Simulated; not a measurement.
# Thermal expansion of Ge

Germanium (Ge, space group Fd3̄m, No. 227), with a = 5.761 Å. Computed with PBE phonons from the program in the quasi-harmonic approximation.

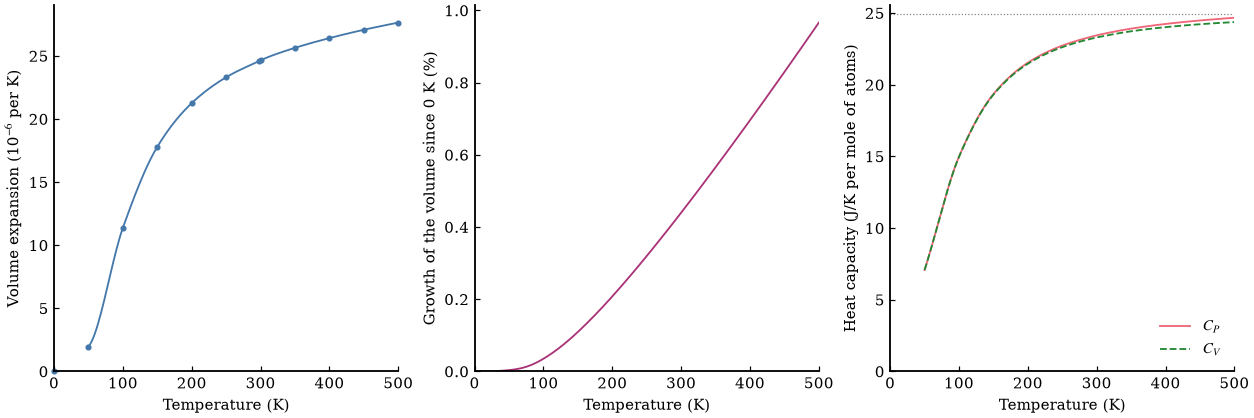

At 300 K the volume grows by 24.7 × 10⁻⁶ per kelvin, which is 8.2 × 10⁻⁶ for a length. From 0 to 500 K the volume grows by 0.97 % in all. At 500 K the heat capacity at constant pressure exceeds that at constant volume by 0.3 J/K per mole of atoms. These are quasi-harmonic values: phonons at several volumes, no other anharmonic effects.

Cost of the run (DFPT phonons and thermal expansion, PBE, Ge, 2 atoms, k-mesh 16×16×16, cutoff 487.2 eV, q-mesh 4×4×4): 27 min of wall time on 8 threads of Arm Neoverse V1, shared host.
